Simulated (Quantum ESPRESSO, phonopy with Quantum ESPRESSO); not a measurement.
# Grüneisen parameters and expansion of BAs (F-43m), part 6 of 9

Wanted: mode Grüneisen parameters of BAs and a free-energy fit over volumes.

Measurements to reproduce:
- volume expansion coefficient 11.55 1e-6/K near room temperature (given in “Basic Physical Properties of Cubic Boron Arsenide (three times its linear coefficient)”, 2019, arxiv:1911.11281)
- volume expansion coefficient 10.8 1e-6/K near room temperature (given in “Thermal expansion coefficients of high thermal conducting BAs and BP materials (three times its linear coefficient)”, 2019, arxiv:1906.04101)

Quantum ESPRESSO 7.5; DFT PBE+D3(BJ), scalar-relativistic, plane waves, GBRV ultrasoft pseudopotentials.

So far. Step 6 (Zone-centre response): The Born charges sum to zero within 0.0036 e; the rest is removed before use. Acoustic frequencies in this log differ from zero by the error of the sum rule, which ph.x does not impose. Step 7 (A displaced supercell): At this level the gap is 1.22 eV on the k-mesh of the self-consistent run, which can miss the band edges.

## (9) Phonons, V/V0 1

This step: DFT PBE+D3(BJ), scalar-relativistic, plane waves, GBRV ultrasoft pseudopotentials (phonopy with Quantum ESPRESSO 4.10.0 / 7.5).

The job ended after 12 min (8 threads of Arm Neoverse V2, shared host; 1.6 h of CPU time).

This step gave:

```yaml
point_group: -43m
highest_frequency: 731.3 cm⁻¹
debye_temperature_from_the_second_moment: 930 K
lowest_frequency_on_the_path: 0 cm⁻¹
zero_point_energy: 0.1638 eV/cell
gamma_frequencies: 0, 0, 0, 698.9, 698.9, 698.9 cm⁻¹ (negative: imaginary)
```

Phonopy, LO-TO term from ph.x's tensors. Phonon branches along the path, in cm⁻¹:

| point | branch 1 | branch 2 | branch 3 | branch 4 | branch 5 | branch 6 |
| --- | --- | --- | --- | --- | --- | --- |
| Γ | 0 | 0 | 0 | 699 | 699 | 703 |
| X | 188 | 188 | 319 | 623 | 623 | 731 |
| U | 185 | 243 | 290 | 627 | 637 | 718 |
| jump to K | 185 | 243 | 290 | 627 | 637 | 718 |
| Γ | 0 | 0 | 0 | 699 | 699 | 703 |
| L | 138 | 138 | 310 | 670 | 670 | 704 |
| W | 212 | 249 | 274 | 623 | 641 | 712 |
| X | 188 | 188 | 319 | 623 | 623 | 731 |

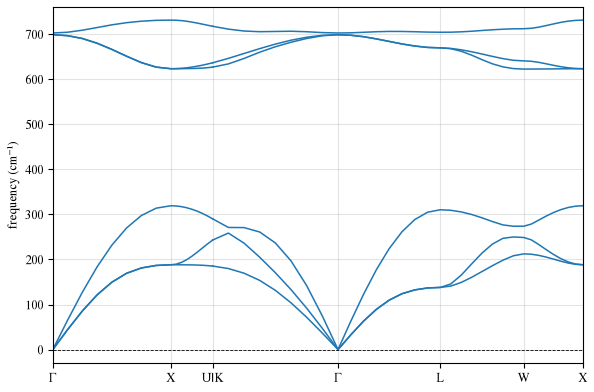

Phonon branches along the path.

Harmonic. Thermo, by row:

| T (K) | F_vib (meV/atom) | S (J/mol-atom/K) | C_V (J/mol-atom/K) |
| --- | --- | --- | --- |
| 0 | 81.93 | 0 | 0 |
| 50 | 81.86 | 0.563 | 1.795 |
| 100 | 80.92 | 3.299 | 6.461 |
| 150 | 78.36 | 6.586 | 9.831 |
| 200 | 74.11 | 9.811 | 12.66 |
| 250 | 68.22 | 12.9 | 15.07 |
| 300 | 60.76 | 15.83 | 17.01 |
| 350 | 51.84 | 18.57 | 18.52 |
| 400 | 41.55 | 21.12 | 19.68 |
| 450 | 29.98 | 23.5 | 20.58 |
| 500 | 17.22 | 25.7 | 21.28 |
| 550 | 3.37 | 27.76 | 21.83 |
| 600 | -11.52 | 29.68 | 22.27 |
| 650 | -27.37 | 31.47 | 22.63 |
| 700 | -44.12 | 33.16 | 22.92 |
| 750 | -61.72 | 34.75 | 23.16 |
| 800 | -80.12 | 36.25 | 23.36 |
| 850 | -99.28 | 37.67 | 23.53 |
| 900 | -119.2 | 39.02 | 23.68 |
| 950 | -139.7 | 40.31 | 23.8 |
| 1000 | -160.9 | 41.53 | 23.91 |

The modes has structure finer than the step of the table below, so its rows give means over 50 cm⁻¹, whole bins alone (the curve runs from -10 to 763 cm⁻¹). Peaks (cm⁻¹: height): As 184.5: 0.0237, 286.6: 0.0227, 665.9: 0.00304; B 656.2: 0.0337, 709.7: 0.0476.

Phonopy on the run's constants, 21x21x21 mesh, Gaussian sigma 5.5 cm⁻¹. Modes against wavenumber; means over each step; values in 1/cm⁻¹/cell:

| wavenumber (cm⁻¹) | As | B |
| --- | --- | --- |
| 50 | 5.6e-4 | 7.7e-5 |
| 100 | 0.00301 | 3.8e-4 |
| 150 | 0.0139 | 0.00145 |
| 200 | 0.0168 | 0.00130 |
| 250 | 0.00973 | 4.6e-4 |
| 300 | 0.0121 | 1.7e-4 |
| 350 | 1.9e-5 | 0 |
| 400 | 0 | 0 |
| 450 | 0 | 0 |
| 500 | 0 | 0 |
| 550 | 0 | 0 |
| 600 | 1.3e-4 | 0.00204 |
| 650 | 0.00217 | 0.0294 |
| 700 | 0.00148 | 0.0230 |

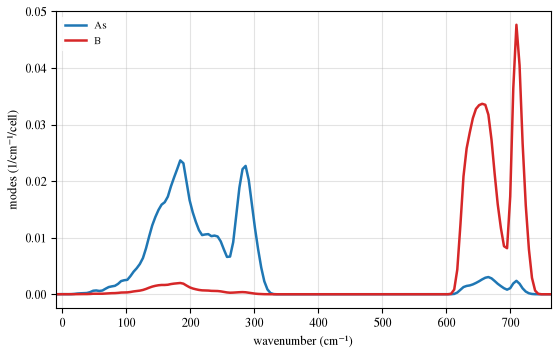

Modes, plotted against wavenumber.

No LO-TO term. Modes at Γ, with each element's share of the kinetic energy:

```csv
mode,frequency (cm⁻¹),symmetry,B %,As %
1,0.0,T2,13,87
2,0.0,T2,13,87
3,0.0,T2,13,87
4,698.9,T2,87,13
5,698.9,T2,87,13
6,698.9,T2,87,13
```

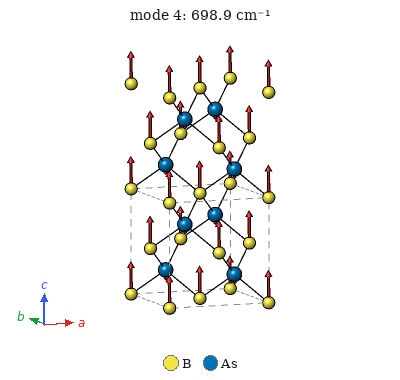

Displacement patterns of mode 4 at Γ; arrows are exaggerated. Bonds to atoms that aren't drawn are left out. 1×1×2 conventional cells are drawn. Some periodic images of atoms are drawn too.

No mode is imaginary beyond numerical noise along the path.

The time given is that of the 2 pw.x runs on displaced cells behind this step.

The supercell is 8.3 Å across at its narrowest and was not tested against a larger one: only its own wavevectors are exact, and acoustic branches between them, with the entropy at low temperature, can be off.

## (10) Self-consistent run, V/V0 1.015

A tight ground state at this cell gives the energy of this member; its pressure is the stress at this cutoff, which can carry an offset from the finite basis.

This step: DFT PBE+D3(BJ), scalar-relativistic, plane waves, GBRV ultrasoft pseudopotentials (Quantum ESPRESSO 7.5).

System of this step: BAs. The structure is cubic, space group F-43m (No. 216). The conventional cell has a = 4.799 Å, b = 4.799 Å, c = 4.799 Å, α = 90.00°, β = 90.00°, γ = 90.00°. Nearest to B lie 4 As at 2.08 Å. Nearest to As lie 4 B at 2.08 Å. Farther neighbours are not listed.

Contents of scf.in:

```
&CONTROL
  calculation = 'scf'
  prefix      = 'x'
  outdir      = './tmp'
  pseudo_dir  = './pseudo'
  tprnfor     = .true.
  tstress     = .true.
/
&SYSTEM
  ibrav           = 0
  nat             = 2
  ntyp            = 2
  ecutwfc         = 40.0
  ecutrho         = 240.0
  occupations     = 'fixed'
  nbnd            = 6
  vdw_corr        = 'grimme-d3'
  dftd3_version   = 4
  dftd3_threebody = .false.
/
&ELECTRONS
  conv_thr         = 1.0d-12
  mixing_beta      = 0.7
  electron_maxstep = 100
/
ATOMIC_SPECIES
 B      10.8100  B.upf
 As     74.9216  As.upf
CELL_PARAMETERS angstrom
     0.000000000    2.399424404    2.399424404
     2.399424404    0.000000000    2.399424404
     2.399424404    2.399424404    0.000000000
ATOMIC_POSITIONS crystal
 B      0.000000000   0.000000000   0.000000000
 As     0.250000000   0.250000000   0.250000000
K_POINTS automatic
 12 12 12 0 0 0
```

Started as:

```bash
$ OMP_NUM_THREADS=1 mpirun -n 8 pw.x -nk 8 -in scf.in > scf.out
```

Output:

```text
[banner, memory and clock lines left out]
Program PWSCF v.7.5

     Message from routine setup:
     using ibrav=0 with symmetry is DISCOURAGED, use correct ibrav instead

     G-vector sticks info

     bravais-lattice index     =            0
     lattice parameter (alat)  =       6.4124  a.u.
     unit-cell volume          =     186.4437 (a.u.)^3
     number of atoms/cell      =            2
     number of atomic types    =            2
     number of electrons       =         8.00
[...]
atom    2 type  2   force =     0.00000000    0.00000000    0.00000000

     Total force =     0.000000     Total SCF correction =     0.000000

     Computing stress (Cartesian axis) and pressure

          total   stress  (Ry/bohr**3)                   (kbar)     P=      -20.15
[...]
-0.00000000  -0.00013696  -0.00000000           -0.00      -20.15       -0.00
  -0.00000000  -0.00000000  -0.00013696           -0.00       -0.00      -20.15

     XML data file, charge density, pseudopotentials, collected wavefunctions
[key lines of the parts left out:]
!    total energy              =     -46.71486913 Ry
convergence has been achieved in  12 iterations
```

Wall time 2.4 s (8 MPI ranks).

At this level the gap is 1.20 eV on the k-mesh of the self-consistent run, which can miss the band edges.

## (11) Ph1.015 field d3hess

Contents of d3hess.in:

```
&INPUT
  prefix = 'x'
  outdir = './tmp'
  step   = 0.001
/
```

Started as:

```bash
$ d3hess.x -in d3hess.in > d3hess.out
```

Output:

```text
[banner, memory and clock lines left out]
Program d3hess v.7.5

     ./tmp/x.save/

     IMPORTANT: XC functional enforced from input :
     Exchange-correlation= PBE
                           (   1   4   3   4   0   0   0)
     Any further DFT definition will be discarded
     Please, verify this is what you really want

     G-vector sticks info

     Differentiation step:           0.001000000000
     DFT-D3 version:    4
     DFT-D3 threebody: F
     Using a general (and memory consuming) algorithm for any q

 |G(force)| =   9.9018856162670608E-003  supercell gradient
[...]
|H(unit cell)| =   9.7131603163053995E-007
[...]
|H(unit cell)| =   9.7131603162300072E-007
     Displacement step:    2   3  -1

 |G(force)| =   9.9027299903706543E-003  supercell gradient
 |G(force)| =   4.9561012797439553E-007  supercell gradient for atoms in the unit cell
 |G(force)| =   4.9561012797439553E-007  unit cell gradient
     Displacement step:    2   3   1

 |G(force)| =   9.9020007711453865E-003  supercell gradient
 |G(force)| =   4.8284202516143806E-007  supercell gradient for atoms in the unit cell
 |G(force)| =   4.8284202516143806E-007  unit cell gradient
 |H(unit cell)| =   9.7131603162249123E-007

     Writing Hessian on file: ./tmp/x.hess
```

Run time: 2.1 s. Hardware: 1 thread.

## (12) Zone-centre response

In a polar crystal the Born charges and ε∞ give the long-range dipole term that a finite supercell misses. They are those of this k-mesh and were not tested on a denser one; where the gap is small they converge slowly, and the LO modes with them.

Contents of ph.in:

```
phonons
&INPUTPH
  prefix = 'x'
  outdir = './tmp'
  fildyn = 'x.dyn'
  tr2_ph = 1.0d-18
  epsil  = .true.
/
0.000000000 0.000000000 0.000000000
```

scf.in is that of step 10.

Started as:

```bash
$ OMP_NUM_THREADS=1 mpirun -n 8 ph.x -nk 8 -in ph.in > ph.out
```

Output:

```text
[banner, memory and clock lines left out]
Program PHONON v.7.5

     ./tmp/x.save/

     IMPORTANT: XC functional enforced from input :
     Exchange-correlation= PBE
                           (   1   4   3   4   0   0   0)
     Any further DFT definition will be discarded
     Please, verify this is what you really want

     G-vector sticks info

     Reading collected, re-writing distributed wavefunctions in ./tmp/

     Number and degeneracy of irreps per q-point
       N         xq(1)         xq(2)         xq(3)   N irreps
[...]
freq (    1) =       0.361386 [THz] =      12.054544 [cm-1]
     freq (    2) =       0.361386 [THz] =      12.054544 [cm-1]
     freq (    3) =       0.361386 [THz] =      12.054544 [cm-1]
     freq (    4) =      20.644785 [THz] =     688.635889 [cm-1]
     freq (    5) =      20.644785 [THz] =     688.635889 [cm-1]
     freq (    6) =      20.644785 [THz] =     688.635889 [cm-1]
 **************************************************************************

     Mode symmetry, T_d (-43m)  point group:

     freq (   1-   3) =         12.1  [cm-1]   --> T_2  G_15 P_4   I+R
     freq (   4-   6) =        688.6  [cm-1]   --> T_2  G_15 P_4   I+R
```

Run time: 18 s. Hardware: 8 MPI ranks.

ε∞:

```
9.84 0.00 0.00
0.00 9.84 0.00
0.00 0.00 9.84
```

The Born charges sum to zero within 0.0037 e; the rest is removed before use. Acoustic frequencies in this log differ from zero by the error of the sum rule, which ph.x does not impose.

## (13) A displaced supercell

One atom (for the harmonic constants) or a pair of atoms (for the cubic ones) is moved by a few hundredths of an ångström; the forces on all atoms give a column of force constants. The threshold is tight because the forces are small.

System of this step: BAs. The cell holds 54 atoms: 27 B and 27 As. Its edges and angles: a = 10.180 Å, b = 10.180 Å, c = 10.180 Å, α = 60.0°, β = 60.0°, γ = 60.0°. It derives from BAs, repeated 3×3×3.

Contents of disp-00001.in:

```
&CONTROL
  calculation = 'scf'
  prefix      = 'x'
  outdir      = './tmp'
  pseudo_dir  = './pseudo'
  tprnfor     = .true.
  disk_io     = 'none'
/
&SYSTEM
  ibrav           = 0
  nat             = 54
  ntyp            = 2
  ecutwfc         = 40.0
  ecutrho         = 240.0
  occupations     = 'fixed'
  nbnd            = 110
  vdw_corr        = 'grimme-d3'
  dftd3_version   = 4
  dftd3_threebody = .false.
/
&ELECTRONS
  conv_thr         = 1.0d-11
  mixing_beta      = 0.7
  electron_maxstep = 100
/
ATOMIC_SPECIES
 B      10.8100  B.upf
 As     74.9216  As.upf
CELL_PARAMETERS angstrom
     0.000000000    7.198273213    7.198273213
     7.198273213    0.000000000    7.198273213
     7.198273213    7.198273213    0.000000000
ATOMIC_POSITIONS crystal
 B      0.001964657   0.000000000   0.000000000
 B      0.333333333   0.000000000   0.000000000
 B      0.666666667   0.000000000   0.000000000
 B      0.000000000   0.333333333   0.000000000
 B      0.333333333   0.333333333   0.000000000
 B      0.666666667   0.333333333   0.000000000
 B      0.000000000   0.666666667   0.000000000
 B      0.333333333   0.666666667   0.000000000
 B      0.666666667   0.666666667   0.000000000
 B      0.000000000   0.000000000   0.333333333
 B      0.333333333   0.000000000   0.333333333
 B      0.666666667   0.000000000   0.333333333
 B      0.000000000   0.333333333   0.333333333
 B      0.333333333   0.333333333   0.333333333
 B      0.666666667   0.333333333   0.333333333
 B      0.000000000   0.666666667   0.333333333
 B      0.333333333   0.666666667   0.333333333
 B      0.666666667   0.666666667   0.333333333
 B      0.000000000   0.000000000   0.666666667
 B      0.333333333   0.000000000   0.666666667
 B      0.666666667   0.000000000   0.666666667
 B      0.000000000   0.333333333   0.666666667
 B      0.333333333   0.333333333   0.666666667
 B      0.666666667   0.333333333   0.666666667
 B      0.000000000   0.666666667   0.666666667
 B      0.333333333   0.666666667   0.666666667
 B      0.666666667   0.666666667   0.666666667
 As     0.083333333   0.083333333   0.083333333
 As     0.416666667   0.083333333   0.083333333
 As     0.750000000   0.083333333   0.083333333
 As     0.083333333   0.416666667   0.083333333
 As     0.416666667   0.416666667   0.083333333
 As     0.750000000   0.416666667   0.083333333
 As     0.083333333   0.750000000   0.083333333
 As     0.416666667   0.750000000   0.083333333
 As     0.750000000   0.750000000   0.083333333
 As     0.083333333   0.083333333   0.416666667
 As     0.416666667   0.083333333   0.416666667
 As     0.750000000   0.083333333   0.416666667
 As     0.083333333   0.416666667   0.416666667
 As     0.416666667   0.416666667   0.416666667
 As     0.750000000   0.416666667   0.416666667
 As     0.083333333   0.750000000   0.416666667
 As     0.416666667   0.750000000   0.416666667
 As     0.750000000   0.750000000   0.416666667
 As     0.083333333   0.083333333   0.750000000
 As     0.416666667   0.083333333   0.750000000
 As     0.750000000   0.083333333   0.750000000
 As     0.083333333   0.416666667   0.750000000
 As     0.416666667   0.416666667   0.750000000
 As     0.750000000   0.416666667   0.750000000
 As     0.083333333   0.750000000   0.750000000
 As     0.416666667   0.750000000   0.750000000
 As     0.750000000   0.750000000   0.750000000
K_POINTS automatic
 3 3 3 0 0 0
```

Started as:

```bash
$ OMP_NUM_THREADS=1 mpirun -n 4 pw.x -nk 4 -in disp-00001.in > disp-00001.out
```

Output:

```text
[banner, memory and clock lines left out]
Program PWSCF v.7.5

     Message from routine setup:
     using ibrav=0 with symmetry is DISCOURAGED, use correct ibrav instead

     G-vector sticks info

     bravais-lattice index     =            0
     lattice parameter (alat)  =      19.2372  a.u.
     unit-cell volume          =    5033.9810 (a.u.)^3
     number of atoms/cell      =           54
     number of atomic types    =            2
     number of electrons       =       216.00
[...]
atom    1 type  1   force =    -0.00033616   -0.00903670   -0.00903670
     atom    2 type  1   force =     0.00021207    0.00028801    0.00028801
     atom    3 type  1   force =    -0.00020790    0.00027370    0.00027370
[...]
atom   53 type  2   force =     0.00007754   -0.00000779   -0.00000779
     atom   54 type  2   force =     0.00000001   -0.00002429   -0.00002429

     Total force =     0.015089     Total SCF correction =     0.000001
     Message from routine punch:
     Nothing written, as per user request (disk_io='none')
[key lines of the parts left out:]
!    total energy              =   -1261.29937526 Ry
convergence has been achieved in  18 iterations
```

It took 13 min on 4 MPI ranks; 51 min of CPU time.

## (14) Phonons, V/V0 1.015

This step: DFT PBE+D3(BJ), scalar-relativistic, plane waves, GBRV ultrasoft pseudopotentials (phonopy with Quantum ESPRESSO 4.10.0 / 7.5).

Elapsed: 13 min, on 8 threads.

No mode is imaginary beyond numerical noise along the path. The highest zone-centre mode (no LO–TO term) moved by -1.5 % for a volume change of +1.5 %.

The time given is that of the 2 pw.x runs on displaced cells behind this step.

## (15) Ground state at this cell, V/V0 0.985

A tight ground state at this cell gives the energy of this member; its pressure is the stress at this cutoff, which can carry an offset from the finite basis.

This step: DFT PBE+D3(BJ), scalar-relativistic, plane waves, GBRV ultrasoft pseudopotentials (Quantum ESPRESSO 7.5).

System of this step: BAs. It takes space group F-43m (No. 216, cubic). The conventional cell has a = 4.751 Å, b = 4.751 Å, c = 4.751 Å, α = 90.00°, β = 90.00°, γ = 90.00°. Nearest to B lie 4 As at 2.06 Å. As has 4 B at 2.06 Å nearest. Farther neighbours are not listed.

Changes to scf.in since step 12:

```diff
@@ -29,5 +29,5 @@
 CELL_PARAMETERS angstrom
-     0.000000000    2.399424404    2.399424404
-     2.399424404    0.000000000    2.399424404
-     2.399424404    2.399424404    0.000000000
+     0.000000000    2.375547951    2.375547951
+     2.375547951    0.000000000    2.375547951
+     2.375547951    2.375547951    0.000000000
 ATOMIC_POSITIONS crystal
```

Started as:

```bash
$ OMP_NUM_THREADS=1 mpirun -n 8 pw.x -nk 8 -in scf.in > scf.out
```

Output:

```text
[banner, memory and clock lines left out]
Program PWSCF v.7.5

     Message from routine setup:
     using ibrav=0 with symmetry is DISCOURAGED, use correct ibrav instead

     G-vector sticks info

     bravais-lattice index     =            0
     lattice parameter (alat)  =       6.3486  a.u.
     unit-cell volume          =     180.9331 (a.u.)^3
     number of atoms/cell      =            2
     number of atomic types    =            2
     number of electrons       =         8.00
[...]
atom    2 type  2   force =     0.00000000    0.00000000    0.00000000

     Total force =     0.000000     Total SCF correction =     0.000000

     Computing stress (Cartesian axis) and pressure

          total   stress  (Ry/bohr**3)                   (kbar)     P=       21.79
[...]
-0.00000000   0.00014811  -0.00000000           -0.00       21.79       -0.00
  -0.00000000  -0.00000000   0.00014811           -0.00       -0.00       21.79

     XML data file, charge density, pseudopotentials, collected wavefunctions
[key lines of the parts left out:]
!    total energy              =     -46.71483924 Ry
convergence has been achieved in  12 iterations
```

Elapsed: 2 s, on 8 MPI ranks; 15 s of CPU time.

The run ends at a pressure of 2.18 GPa.

## (16) Ph0.985 field d3hess

d3hess.in is that of step 11.

Started as:

```bash
$ d3hess.x -in d3hess.in > d3hess.out
```

Output:

```text
[banner, memory and clock lines left out]
Program d3hess v.7.5

     ./tmp/x.save/

     IMPORTANT: XC functional enforced from input :
     Exchange-correlation= PBE
                           (   1   4   3   4   0   0   0)
     Any further DFT definition will be discarded
     Please, verify this is what you really want

     G-vector sticks info

     Differentiation step:           0.001000000000
     DFT-D3 version:    4
     DFT-D3 threebody: F
     Using a general (and memory consuming) algorithm for any q

 |G(force)| =   9.9338970195392198E-003  supercell gradient
[...]
|H(unit cell)| =   5.7639702864268531E-007
[...]
|H(unit cell)| =   5.7639702863877139E-007
     Displacement step:    2   3  -1

 |G(force)| =   9.9346890382733116E-003  supercell gradient
 |G(force)| =   2.9755351701533232E-007  supercell gradient for atoms in the unit cell
 |G(force)| =   2.9755351701533232E-007  unit cell gradient
     Displacement step:    2   3   1

 |G(force)| =   9.9336697636624588E-003  supercell gradient
 |G(force)| =   2.8538825196413324E-007  supercell gradient for atoms in the unit cell
 |G(force)| =   2.8538825196413324E-007  unit cell gradient
 |H(unit cell)| =   5.7639702864020965E-007

     Writing Hessian on file: ./tmp/x.hess
```

The job ended after 2 s (1 thread).

## (17) Zone-centre response

In a polar crystal the Born charges and ε∞ give the long-range dipole term that a finite supercell misses. They are those of this k-mesh and were not tested on a denser one; where the gap is small they converge slowly, and the LO modes with them.

ph.in is that of step 12.

scf.in is that of step 15.

Started as:

```bash
$ OMP_NUM_THREADS=1 mpirun -n 8 ph.x -nk 8 -in ph.in > ph.out
```

Output:

```text
[banner, memory and clock lines left out]
Program PHONON v.7.5

     ./tmp/x.save/

     IMPORTANT: XC functional enforced from input :
     Exchange-correlation= PBE
                           (   1   4   3   4   0   0   0)
     Any further DFT definition will be discarded
     Please, verify this is what you really want

     G-vector sticks info

     Reading collected, re-writing distributed wavefunctions in ./tmp/

     Number and degeneracy of irreps per q-point
       N         xq(1)         xq(2)         xq(3)   N irreps
[...]
freq (    1) =       0.282415 [THz] =       9.420360 [cm-1]
     freq (    2) =       0.282415 [THz] =       9.420360 [cm-1]
     freq (    3) =       0.282415 [THz] =       9.420360 [cm-1]
     freq (    4) =      21.277117 [THz] =     709.728213 [cm-1]
     freq (    5) =      21.277117 [THz] =     709.728213 [cm-1]
     freq (    6) =      21.277117 [THz] =     709.728213 [cm-1]
 **************************************************************************

     Mode symmetry, T_d (-43m)  point group:

     freq (   1-   3) =          9.4  [cm-1]   --> T_2  G_15 P_4   I+R
     freq (   4-   6) =        709.7  [cm-1]   --> T_2  G_15 P_4   I+R
```

Elapsed: 17 s, on 8 MPI ranks; 2.2 min of CPU time.

ε∞:

```
9.71 0.00 0.00
0.00 9.71 0.00
0.00 0.00 9.71
```

The Born charges sum to zero within 0.0036 e; the rest is removed before use. Acoustic frequencies in this log differ from zero by the error of the sum rule, which ph.x does not impose.

[end of part 6 of 9]

[Logs are printed without paths, hosts, clocks, repeated set-up lines and the standing remarks that a program may print on its own settings, such as how far it seeks lower states.]

[Hosts, paths, dates, database ids (printed as entryN), source tags and the programs' standing remarks are cut or masked in the printed files.]

[A step with changed settings may run another functional than the one named; its input shows which.]

[Of the runs on displaced cells, only some may be shown.]
